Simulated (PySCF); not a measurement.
# PBE0/STO-6G run of GaF (SMILES [F][Ga])

Aim: the vertical ionisation energy of GaF at PBE0/STO-6G, from 2 runs. The job is set up through a Python script.

The calculation is run with PySCF 2.14.0.

### 1 The structure to begin with

GaF has 2 atoms, charge 0, and is taken as a singlet. SMILES: `[F][Ga]`. The shape is that of a PBE0-D4/def2-TZVP optimisation.

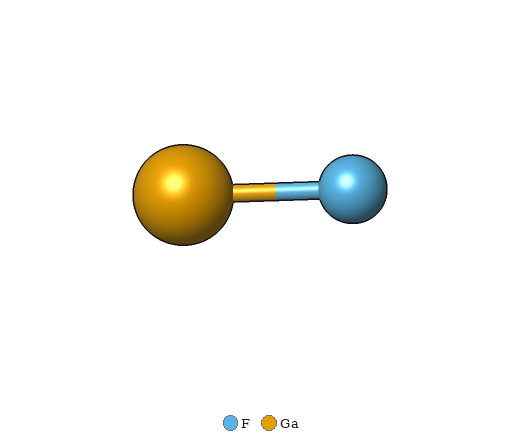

Viewed from a chosen angle; fluorine blue, gallium amber.

### 2 The energy at PBE0/STO-6G

Contents of run.py:

```python
# FGa
from pyscf import gto, dft

system = gto.M(
    atom=[
    ('F', (0.000000, -0.000000, 0.006300)),
    ('Ga', (-0.000000, 0.000000, 1.792850)),
],
    basis='sto-6g',
    charge=0,
    max_memory=1860,
    spin=0,
    verbose=3,
)

calc0 = dft.RKS(system, xc='pbe0')
calc0.grids.level = 5
calc0.conv_tol = 1e-10
calc0.kernel()
if not calc0.converged:
    calc0 = calc0.newton().run(calc0.mo_coeff, calc0.mo_occ)

etot = calc0.e_tot
print(f'total energy: {etot:.8f} hartree')
```

The run is started by

```bash
OMP_NUM_THREADS=1 python run.py
```

The program printed:

```text
converged SCF energy = -2012.9939774123
total energy: -2012.99397741 hartree
```

Run time: 2.4 s. Hardware: 1 thread of AMD EPYC 9R45 (Zen 5), shared host; peak memory 0.2 GiB.

### 3 The doublet cation, same level

Contents of calc.py:

```python
from pyscf import gto, dft

mol = gto.Mole()
mol.atom = 'F 0.000000 -0.000000 0.006300; Ga -0.000000 0.000000 1.792850'
mol.max_memory = 1860
mol.spin = 1
mol.charge = 1
mol.verbose = 4
mol.basis = 'sto-6g'
mol.build()

myscf = dft.UKS(mol, xc='pbe0')
myscf.conv_tol = 1e-10
myscf.grids.level = 5
myscf.kernel()
if not myscf.converged:
    myscf = myscf.newton().run(myscf.mo_coeff, myscf.mo_occ)

e_final = myscf.e_tot
print(f'total energy: {e_final:.8f} hartree')
```

The run is started by

```bash
OMP_NUM_THREADS=1 python calc.py
```

The program printed:

```text
PySCF version 2.14.0

[INPUT] num. atoms = 2
[INPUT] num. electrons = 39
[INPUT] charge = 1
[INPUT] spin (= nelec alpha-beta = 2S) = 1
[INPUT] symmetry False subgroup None
[INPUT] Mole.unit = angstrom
[INPUT] Symbol           X                Y                Z      unit          X                Y                Z       unit  Magmom
[INPUT]  1 F      0.000000000000   0.000000000000   0.006300000000 AA    0.000000000000   0.000000000000   0.011905274585 Bohr   0.0
[INPUT]  2 Ga     0.000000000000   0.000000000000   1.792850000000 AA    0.000000000000   0.000000000000   3.387995482426 Bohr   0.0

nuclear repulsion = 82.6399719272789
number of shells = 11
number of NR pGTOs = 138
number of NR cGTOs = 23
basis = sto-6g
ecp = {}

******** <class 'pyscf.dft.uks.UKS'> ********
method = UKS
initial guess = minao
damping factor = 0
level_shift factor = 0
DIIS = <class 'pyscf.scf.diis.CDIIS'>
diis_start_cycle = 1
diis_space = 8
diis_damp = 0
SCF conv_tol = 1e-10
SCF conv_tol_grad = None
SCF max_cycles = 50
direct_scf = True
direct_scf_tol = 1e-13
number electrons alpha = 20  beta = 19
XC library pyscf.dft.libxc version 7.0.0
    S. Lehtola, C. Steigemann, M. J.T. Oliveira, and M. A.L. Marques.,  SoftwareX 7, 1–5 (2018)
XC functionals = pbe0
radial grids:
    Treutler-Ahlrichs [JCP 102, 346 (1995); DOI:10.1063/1.469408] (M4) radial grids

becke partition: Becke, JCP 88, 2547 (1988); DOI:10.1063/1.454033
pruning grids: <function nwchem_prune>
grids dens level: 5
symmetrized grids: False
atomic radii adjust function: <function treutler_atomic_radii_adjust>
small_rho_cutoff = 0
Set gradient conv threshold to 1e-05
tot grids = 89160
init E= -2011.22886431383
[... the frontier-level lines of each cycle are left out ...]

cycle= 1 E= -2012.62467516773  delta_E= -1.4  |g|= 0.288  |ddm|= 1.27
cycle= 2 E= -2009.40955905026  delta_E= 3.22  |g|=  2.2  |ddm|=  2.9
cycle= 3 E= -2012.15824034569  delta_E= -2.75  |g|= 1.11  |ddm|= 2.19
cycle= 4 E= -2012.7777643621  delta_E= -0.62  |g|= 0.193  |ddm|= 0.971
cycle= 5 E= -2012.80396760052  delta_E= -0.0262  |g|= 0.0868  |ddm|= 0.241
cycle= 6 E= -2012.8113147552  delta_E= -0.00735  |g|= 0.0135  |ddm|= 0.183
cycle= 7 E= -2012.81153178796  delta_E= -0.000217  |g|= 0.0106  |ddm|= 0.0555
cycle= 8 E= -2012.81161355937  delta_E= -8.18e-05  |g|= 0.00188  |ddm|= 0.0157
cycle= 9 E= -2012.81161826067  delta_E= -4.7e-06  |g|= 0.000399  |ddm|= 0.00503
cycle= 10 E= -2012.81161893226  delta_E= -6.72e-07  |g|= 7.95e-05  |ddm|= 0.00286
cycle= 11 E= -2012.8116189529  delta_E= -2.06e-08  |g|= 2.29e-05  |ddm|= 0.000544
cycle= 12 E= -2012.81161895362  delta_E= -7.19e-10  |g|= 2.33e-06  |ddm|= 7.93e-05
cycle= 13 E= -2012.81161895362  delta_E= -6.82e-12  |g|= 3.9e-07  |ddm|= 7.36e-06
Extra cycle  E= -2012.81161895362  delta_E= -9.09e-13  |g|= 7.87e-07  |ddm|= 1.53e-06
converged SCF energy = -2012.81161895362  <S^2> = 0.75170624  2S+1 = 2.0017055
total energy: -2012.81161895 hartree
```

Run time: 2.2 s. Hardware: 1 thread of AMD EPYC 9R45 (Zen 5), shared host; peak memory 0.2 GiB.

### 4 Outcome

At PBE0/STO-6G:

| quantity | value |
| --- | --- |
| singlet GaF: total energy | -2012.99398 Eh |
| singlet GaF: dipole moment | 0.82 D |
| singlet GaF: HOMO energy | -1.94 eV |
| singlet GaF: LUMO energy | 0.72 eV |
| singlet GaF: HOMO–LUMO gap | 2.66 eV |
| doublet cation: total energy | -2012.81162 Eh |
| doublet cation: HOMO energy (highest over α and β) | -15.41 eV |
| doublet cation: LUMO energy (lowest over α and β) | -11.08 eV |
| doublet cation: ⟨S²⟩ | 0.752 |
| vertical ionisation energy (to the doublet cation) | 4.962 eV |

In words: Removing an electron at fixed nuclei costs 4.96 eV (479 kJ/mol). −ε(HOMO) before ionisation, 1.94 eV, is 3.02 eV below this ionisation energy. In a minimal basis such a difference can be off by several eV, whatever the method.
